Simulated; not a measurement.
# Geometry relaxation of NiH$_{2}$S$_{2}$

NiH$_{2}$S$_{2}$ (Ni(SH)2), multiplicity 3, computed with UKS PBE0-D4/def2-TZVP.

The geometry: GFN2-xTB start. Figures and captions count atoms from 1; the log counts them from 0 in places.

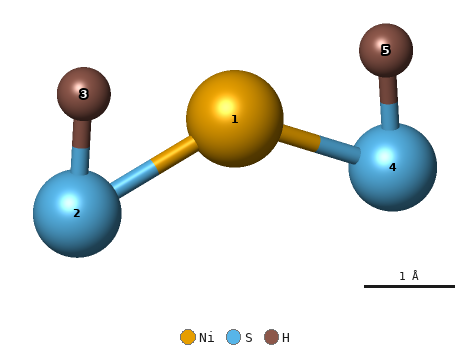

*The structure as given in the input (ball-and-stick view, seen at a tilt; atoms are numbered from 1 in the order of the input). Sticks mark near contacts.*

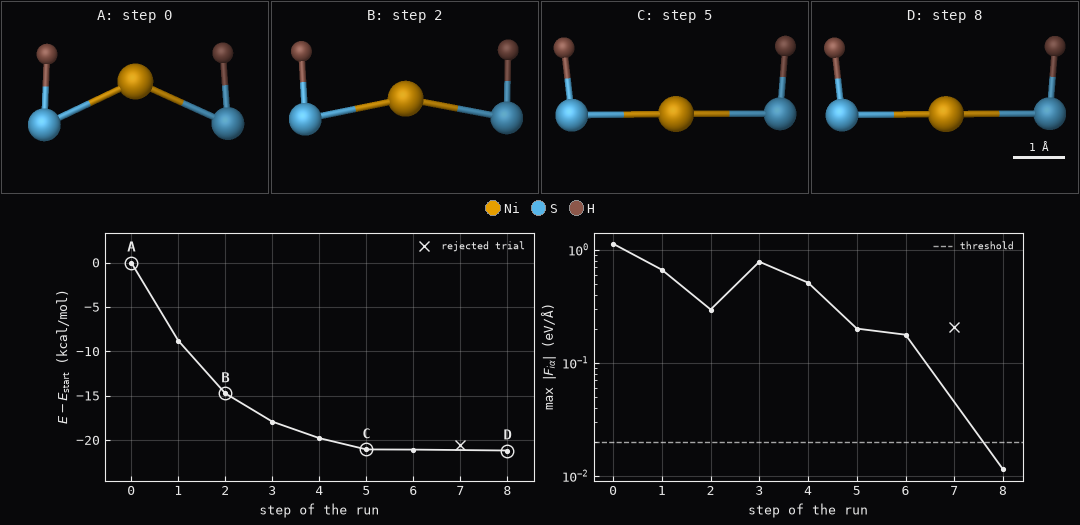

*Frames of the relaxation (ball-and-stick view, seen at a tilt) above the curves, on which the letters mark them (the first geometry is step 0 here and step 1 in the log).*

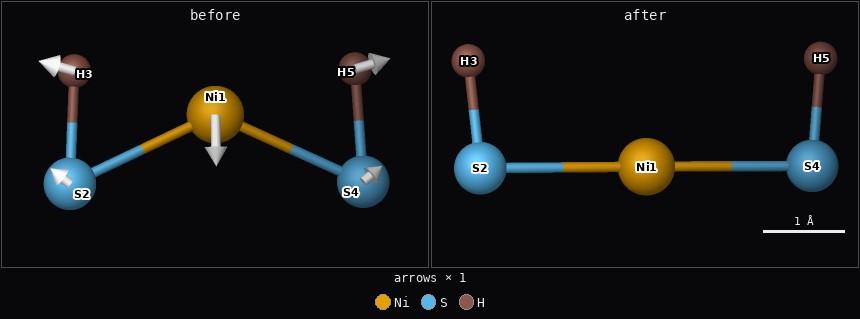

*Before (left) and after (right) the relaxation, at one scale (ball-and-stick view, seen at a tilt). The white arrows give the displacements, at true length.*

Ni1 moves most after the best rigid fit: 0.65 Å. Largest moves by element: Ni 0.65 Å, H 0.48 Å, S 0.32 Å. Distances before and after: Ni1–S2 2.076 → 2.143 Å, S2–H3 1.409 → 1.346 Å. Among the angles that change: S2–Ni1–S4 131.6° → 179.6°, Ni1–S2–H3 62.4° → 95.4°. The energy falls by 21.2 kcal/mol in 8 geometry steps. The largest force component goes from 1.1 to 0.011 eV/Å. The line search rejected the trial step at point 7 (counted from 0) and went back. (Atoms are counted from 1 in the order of the input.)

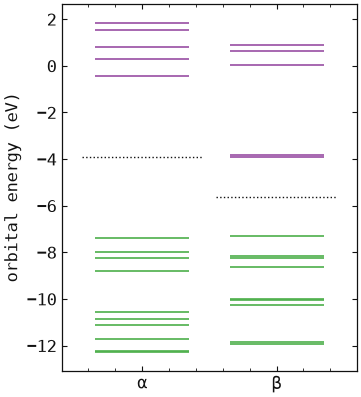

*Orbital energies near the frontier for α and β spins; the dotted line parts filled from empty levels, and levels within 0.02 eV of each other stand side by side.*

α: highest filled −7.40 eV, lowest empty −0.43 eV, 6.97 eV apart; β: highest filled −7.31 eV, lowest empty −3.92 eV, 3.39 eV apart.

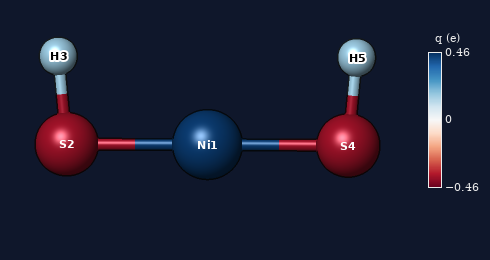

*Mulliken charges, as the colour of each atom (ball-and-stick view, seen on its broad side; atoms are numbered from 1 in the order of the input; Mulliken charges depend strongly on the basis).*

By element: Ni +0.44, S −0.39 and H +0.17 e.

The input that produced these results follows, with the program's output.

**Input**
```yaml
crystal:
  periodic: [false, false, false]
  atoms:
    - {symbol: Ni, position_ang: [-0.053950, 0.105050, 0.002140]}
    - {symbol: S, position_ang: [0.621300, -0.548040, 1.853670]}
    - {symbol: H, position_ang: [-0.009640, 0.710950, 1.796820]}
    - {symbol: S, position_ang: [0.015220, -0.771990, -1.878200]}
    - {symbol: H, position_ang: [-0.572920, 0.504020, -1.774430]}
basis:
  gaussian: {orbitals: def2-TZVP}
magnetization: {spin_polarized: true, initial_magnetization: 2}
hamiltonian: {xc: pbe0, dispersion: d4}
scf: {lower_state_search: "off"}
output: {orbitals: {seedname: orbitals}}
relax: {f_tol: 0.02, max_steps: 100}
```

Command:
```bash
dft run in.yaml --threads 4 --pin off --events-out ev --progress --plain --max-ram 3916MiB
```

**Output**
```
Functional definition: PBE0
  name "PBE0"
  cite "Adamo & Barone, J. Chem. Phys. 110, 6158 (1999) doi:10.1063/1.478522"
  cite "Perdew, Burke & Ernzerhof, Phys. Rev. Lett. 77, 3865 (1996) doi:10.1103/PhysRevLett.77.3865"
  parent pbe
  parameter a = 0.25
  parameter kappa = 0.804
  parameter beta = 0.06672455060314922
  exchange = (1 - a)*pbe_x(kappa = kappa, mu = beta*pi^2/3) + a*exact_x
  correlation = pbe_c(beta = beta)
these checks for a lower state are left out or cut short: stability, starts, cluster_reference, orbital_swaps, neighbouring_geometries, increment
1078 factors; integrals over basis functions are off by at most 2.3e-4 eV
mean field evaluation 1: about -62721.9162 eV, gradient 7.3e1 eV
mean field evaluation 2: about -62035.1271 eV, gradient 3.6e2 eV
mean field evaluation 4: about -62729.0982 eV, gradient 3.7e1 eV
mean field evaluation 8: about -62734.1762 eV, gradient 2.2e0 eV
mean field evaluation 16: about -62734.3042 eV, gradient 1.3e-2 eV
mean field evaluation 32: about -62734.3042 eV, gradient 3.7e-4 eV
mean field -62734.30420436 eV, -2305.4431566715 hartree, gradient 5.1e-6 eV, S^2 2.023856; 0 other end points of the search recorded, 0 dependent functions left out
the calculation of the forces begins
reference -62734.30423077 eV, -2305.4431576420 hartree; 32, 30 occupied and 99, 101 virtual orbitals, 1078 factors
relax step   1: F+E_penalty+E_count = -62734.41058695 eV  Δ(F+E_penalty+E_count) = +0.000e0 eV  max|allowed force component| = 1.129e0 eV/Å  Δτ_max = 0.0000 Å  (35 SCF iters, accepted)
these checks for a lower state are left out or cut short: stability, starts, cluster_reference, orbital_swaps, neighbouring_geometries, increment
1078 factors; integrals over basis functions are off by at most 3.1e-4 eV
mean field evaluation 64: about -62734.6900 eV, gradient 4.6e-5 eV
mean field -62734.68995301 eV, -2305.4573326732 hartree, gradient 4.1e-6 eV, S^2 2.016050; 0 other end points of the search recorded, 0 dependent functions left out
the calculation of the forces begins
reference -62734.68997957 eV, -2305.4573336489 hartree; 32, 30 occupied and 99, 101 virtual orbitals, 1078 factors
relax step   2: F+E_penalty+E_count = -62734.79214502 eV  Δ(F+E_penalty+E_count) = -3.816e-1 eV  max|allowed force component| = 6.652e-1 eV/Å  Δτ_max = 0.1697 Å  (92 SCF iters, accepted)
these checks for a lower state are left out or cut short: stability, starts, cluster_reference, orbital_swaps, neighbouring_geometries, increment
1078 factors; integrals over basis functions are off by at most 3.8e-4 eV
mean field -62734.95165932 eV, -2305.4669502025 hartree, gradient 9.8e-6 eV, S^2 2.011569; 0 other end points of the search recorded, 0 dependent functions left out
the calculation of the forces begins
reference -62734.95168594 eV, -2305.4669511807 hartree; 32, 30 occupied and 99, 101 virtual orbitals, 1078 factors
relax step   3: F+E_penalty+E_count = -62735.04971708 eV  Δ(F+E_penalty+E_count) = -2.576e-1 eV  max|allowed force component| = 2.963e-1 eV/Å  Δτ_max = 0.1939 Å  (71 SCF iters, accepted)
these checks for a lower state are left out or cut short: stability, starts, cluster_reference, orbital_swaps, neighbouring_geometries, increment
1078 factors; integrals over basis functions are off by at most 3.9e-4 eV
mean field evaluation 96: about -62735.0925 eV, gradient 4.1e-6 eV
mean field -62735.09246677 eV, -2305.4721247809 hartree, gradient 9.0e-6 eV, S^2 2.011497; 0 other end points of the search recorded, 0 dependent functions left out
the calculation of the forces begins
reference -62735.09249339 eV, -2305.4721257592 hartree; 32, 30 occupied and 99, 101 virtual orbitals, 1078 factors
relax step   4: F+E_penalty+E_count = -62735.18777353 eV  Δ(F+E_penalty+E_count) = -1.381e-1 eV  max|allowed force component| = 7.834e-1 eV/Å  Δτ_max = 0.1524 Å  (115 SCF iters, accepted)
these checks for a lower state are left out or cut short: stability, starts, cluster_reference, orbital_swaps, neighbouring_geometries, increment
1078 factors; integrals over basis functions are off by at most 4.5e-4 eV
mean field -62735.17481339 eV, -2305.4751509634 hartree, gradient 2.6e-6 eV, S^2 2.011297; 0 other end points of the search recorded, 0 dependent functions left out
the calculation of the forces begins
reference -62735.17483994 eV, -2305.4751519390 hartree; 32, 30 occupied and 99, 101 virtual orbitals, 1078 factors
relax step   5: F+E_penalty+E_count = -62735.26840526 eV  Δ(F+E_penalty+E_count) = -8.063e-2 eV  max|allowed force component| = 5.115e-1 eV/Å  Δτ_max = 0.1952 Å  (59 SCF iters, accepted)
these checks for a lower state are left out or cut short: stability, starts, cluster_reference, orbital_swaps, neighbouring_geometries, increment
1078 factors; integrals over basis functions are off by at most 4.5e-4 eV
mean field -62735.22892646 eV, -2305.4771395821 hartree, gradient 2.7e-6 eV, S^2 2.011614; 0 other end points of the search recorded, 0 dependent functions left out
the calculation of the forces begins
reference -62735.22895298 eV, -2305.4771405565 hartree; 32, 30 occupied and 99, 101 virtual orbitals, 1078 factors
relax step   6: F+E_penalty+E_count = -62735.32358118 eV  Δ(F+E_penalty+E_count) = -5.518e-2 eV  max|allowed force component| = 2.009e-1 eV/Å  Δτ_max = 0.1382 Å  (51 SCF iters, accepted)
these checks for a lower state are left out or cut short: stability, starts, cluster_reference, orbital_swaps, neighbouring_geometries, increment
1078 factors; integrals over basis functions are off by at most 4.6e-4 eV
mean field evaluation 128: about -62735.2298 eV, gradient 2.6e-6 eV
mean field -62735.22979526 eV, -2305.4771715099 hartree, gradient 2.6e-6 eV, S^2 2.011629; 0 other end points of the search recorded, 0 dependent functions left out
the calculation of the forces begins
reference -62735.22982179 eV, -2305.4771724845 hartree; 32, 30 occupied and 99, 101 virtual orbitals, 1078 factors
relax step   7: F+E_penalty+E_count = -62735.32442592 eV  Δ(F+E_penalty+E_count) = -8.447e-4 eV  max|allowed force component| = 1.775e-1 eV/Å  Δτ_max = 0.0190 Å  (50 SCF iters, accepted)
these checks for a lower state are left out or cut short: stability, starts, cluster_reference, orbital_swaps, neighbouring_geometries, increment
1078 factors; integrals over basis functions are off by at most 4.6e-4 eV
mean field -62735.20545851 eV, -2305.4762771507 hartree, gradient 1.9e-6 eV, S^2 2.011687; 0 other end points of the search recorded, 0 dependent functions left out
the calculation of the forces begins
reference -62735.20548489 eV, -2305.4762781202 hartree; 32, 30 occupied and 99, 101 virtual orbitals, 1078 factors
relax step   8: F+E_penalty+E_count = -62735.30086771 eV  Δ(F+E_penalty+E_count) = +2.356e-2 eV  max|allowed force component| = 2.070e-1 eV/Å  Δτ_max = 0.1782 Å  (58 SCF iters, rejected (line search))
these checks for a lower state are left out or cut short: stability, starts, cluster_reference, orbital_swaps, neighbouring_geometries, increment
1078 factors; integrals over basis functions are off by at most 4.6e-4 eV
mean field -62735.23382764 eV, -2305.4773196970 hartree, gradient 1.5e-6 eV, S^2 2.011692; 0 other end points of the search recorded, 0 dependent functions left out
the calculation of the forces begins
reference -62735.23385411 eV, -2305.4773206699 hartree; 32, 30 occupied and 99, 101 virtual orbitals, 1078 factors
relax step   9: F+E_penalty+E_count = -62735.32886914 eV  Δ(F+E_penalty+E_count) = -4.443e-3 eV  max|allowed force component| = 1.147e-2 eV/Å  Δτ_max = 0.0307 Å  (52 SCF iters, accepted)
Total energy: -62735.32889562 eV, -2305.4808133807 hartree
Atom 0 at     0.235333    -0.477302    -0.009729 Å, force    -0.003918    -0.001512     0.001520 eV/Å
Atom 1 at     0.573062    -0.357974     2.103470 Å, force    -0.005156     0.003395    -0.008609 eV/Å
Atom 2 at     0.001698     0.851133     2.254743 Å, force     0.005374    -0.003655    -0.002628 eV/Å
Atom 3 at    -0.109989    -0.610435    -2.120833 Å, force     0.002806     0.011465     0.008054 eV/Å
Atom 4 at    -0.700093     0.594568    -2.227651 Å, force     0.000894    -0.009693     0.001662 eV/Å
Dipole moment:    -0.126322     0.268392     0.004406 e Å
Checks for a lower state left out: stability, starts, cluster_reference, orbital_swaps, neighbouring_geometries, increment
```

**Trajectory as extended XYZ (Å, eV, eV/Å), 9 frames, from step=1 to step=9**
```
5
Properties=species:S:1:pos:R:3:forces:R:3 step=1 energy=-62734.41059
Ni   -0.0539    0.1051    0.0021    0.5456  -1.1289  -0.0156
S     0.6213   -0.5480    1.8537   -0.4427   0.9513   0.1259
H    -0.0096    0.7109    1.7968    0.3041  -0.3376   0.7285
S     0.0152   -0.7720   -1.8782   -0.4668   0.9294  -0.0935
H    -0.5729    0.5040   -1.7744    0.0598  -0.4142  -0.7454
5
Properties=species:S:1:pos:R:3:forces:R:3 step=2 energy=-62734.79214
Ni    0.0202   -0.0476   -0.0008    0.2999  -0.6183  -0.0079
S     0.6154   -0.4948    1.9580   -0.3048   0.6652  -0.0071
H    -0.0048    0.7473    1.9194    0.2205  -0.3312   0.4336
S    -0.0248   -0.7316   -1.9808   -0.3283   0.6446   0.0272
H    -0.6060    0.5267   -1.8957    0.1127  -0.3602  -0.4458
5
Properties=species:S:1:pos:R:3:forces:R:3 step=3 energy=-62735.04972
Ni    0.0964   -0.2031   -0.0043    0.1422  -0.2963  -0.0061
S     0.6216   -0.4252    2.0393    0.0175   0.1467   0.0473
H    -0.0069    0.7714    2.1118   -0.0403   0.0183   0.2636
S    -0.0850   -0.6919   -2.0611   -0.1255   0.0785  -0.0402
H    -0.6261    0.5487   -2.0857    0.0061   0.0528  -0.2645
5
Properties=species:S:1:pos:R:3:forces:R:3 step=4 energy=-62735.18777
Ni    0.1760   -0.3330   -0.0088    0.3583  -0.7725  -0.0219
S     0.7042   -0.3339    2.0877   -0.5288   0.5535  -0.3224
H    -0.1050    0.7535    2.2079    0.2967  -0.1926   0.2669
S    -0.2185   -0.7018   -2.1046   -0.0810   0.7834   0.3523
H    -0.5567    0.6151   -2.1822   -0.0453  -0.3718  -0.2749
5
Properties=species:S:1:pos:R:3:forces:R:3 step=5 energy=-62735.26841
Ni    0.2651   -0.5066   -0.0125   -0.1063   0.1383  -0.0284
S     0.7010   -0.2655    2.1175   -0.1105  -0.1940  -0.4797
H    -0.1299    0.7776    2.2878    0.0416   0.0749  -0.0439
S    -0.2724   -0.6559   -2.1316    0.2579  -0.0313   0.5115
H    -0.5638    0.6503   -2.2612   -0.0826   0.0120   0.0406
5
Properties=species:S:1:pos:R:3:forces:R:3 step=6 energy=-62735.32358
Ni    0.2364   -0.4742   -0.0098    0.0082  -0.0434  -0.0191
S     0.6015   -0.3482    2.1105   -0.1356   0.1535  -0.1514
H    -0.0246    0.8412    2.2609    0.1008  -0.1447  -0.0091
S    -0.1372   -0.6274   -2.1287   -0.0212   0.2009   0.1800
H    -0.6761    0.6087   -2.2328    0.0478  -0.1663  -0.0004
5
Properties=species:S:1:pos:R:3:forces:R:3 step=7 energy=-62735.32443
Ni    0.2300   -0.4631   -0.0095    0.0143  -0.0541  -0.0171
S     0.5995   -0.3513    2.1098   -0.1184   0.1350  -0.1356
H    -0.0152    0.8403    2.2773    0.0830  -0.1199  -0.0138
S    -0.1342   -0.6280   -2.1279   -0.0189   0.1775   0.1610
H    -0.6801    0.6020   -2.2497    0.0400  -0.1385   0.0055
5
Properties=species:S:1:pos:R:3:forces:R:3 step=8 energy=-62735.30087 accepted=F
Ni    0.2427   -0.5324   -0.0079   -0.0883   0.2070   0.0263
S     0.4479   -0.3919    2.1132    0.1404  -0.1120   0.1509
H     0.1104    0.9058    2.2079   -0.0879   0.0114  -0.0462
S     0.0096   -0.5228   -2.1288   -0.0141  -0.1718  -0.1838
H    -0.8106    0.5413   -2.1844    0.0499   0.0654   0.0528
5
Properties=species:S:1:pos:R:3:forces:R:3 step=9 energy=-62735.32887
Ni    0.2353   -0.4773   -0.0097   -0.0039  -0.0015   0.0015
S     0.5731   -0.3580    2.1035   -0.0052   0.0034  -0.0086
H     0.0017    0.8511    2.2547    0.0054  -0.0037  -0.0026
S    -0.1100   -0.6104   -2.1208    0.0028   0.0115   0.0081
H    -0.7001    0.5946   -2.2277    0.0009  -0.0097   0.0017
```

**Summary**

```json
{"quantity": "outcome", "value": "converged"}
{"quantity": "total energy", "value": "−62735.3289 eV"}
{"quantity": "mean-field energy", "value": "−62735.2339 eV"}
{"quantity": "dispersion energy", "value": "−0.0950 eV"}
{"quantity": "⟨S²⟩", "value": "2.012"}
{"quantity": "HOMO (either spin)", "value": "−7.31 eV"}
{"quantity": "LUMO (either spin)", "value": "−3.92 eV"}
{"quantity": "largest force (length of the vector) at the end", "value": "0.014 eV/Å"}
{"quantity": "dipole moment", "value": "1.42 D"}
{"quantity": "hardware", "value": "4 threads of Arm Neoverse V2, 23 GiB of memory available, shared host"}
{"quantity": "wall time", "value": "25 s (CPU time 91 s)"}
{"quantity": "peak memory", "value": "0.35 GiB"}
```
